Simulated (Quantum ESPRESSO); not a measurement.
# Infrared and Raman spectrum of LiC from first principles

LiC (space group Immm, No. 71), with a = 3.502 Å, b = 4.740 Å and c = 5.192 Å. Zone-centre modes computed with LDA in Quantum ESPRESSO (a plane-wave cutoff of 1007 eV and 8 × 8 × 8 k-points). Each line is drawn with a width of 12 cm⁻¹, chosen for the plot; the lines are those of transverse modes, and the longitudinal ones of polar modes lie higher.

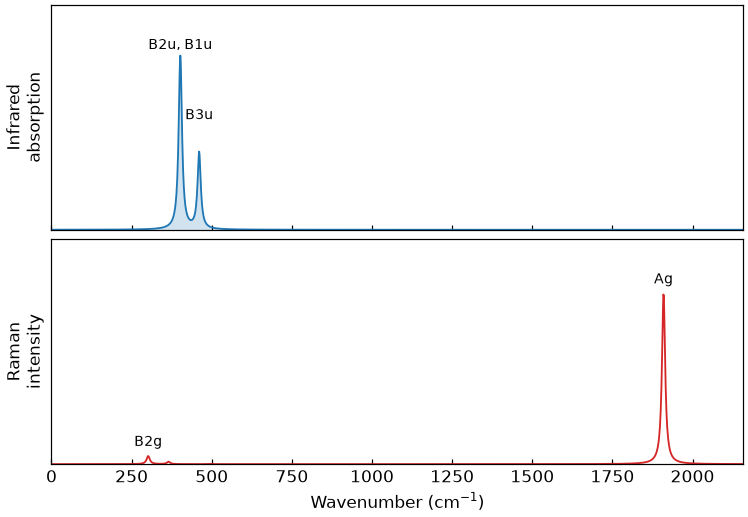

The primitive cell has four atoms, so there are 9 optical modes at the zone centre; they fall on nine frequencies. In the infrared spectrum the B2u mode at 401.0 cm⁻¹ is the strongest. In the Raman spectrum the Ag mode at 1909.6 cm⁻¹ stands out. The crystal has a centre of inversion, so no mode shows in both spectra. The modes at 331 and 437 cm⁻¹ have next to no strength in either spectrum.

Wall times in the study that this comes from, which may hold more runs than are used here (LDA, LiC, 4 atoms, k-mesh 8×8×8, cutoff 74 Ry), on shared hosts:

| program | run | hardware | wall time |
| --- | --- | --- | --- |
| Quantum ESPRESSO's pw.x | SCF | 8 MPI ranks of Arm Neoverse V1 | 11 s |
| Quantum ESPRESSO's ph.x | phonons by linear response | 8 MPI ranks of Arm Neoverse V1 | 12 min |
| Quantum ESPRESSO's dynmat.x | zone-centre modes, IR and Raman | 1 thread of Arm Neoverse V1 | 0.46 s |

Each time is that of one step. Some steps read the files of earlier runs, which need not all be listed here.

[This study's Quantum ESPRESSO runs used a patched development version (8.0dev).]
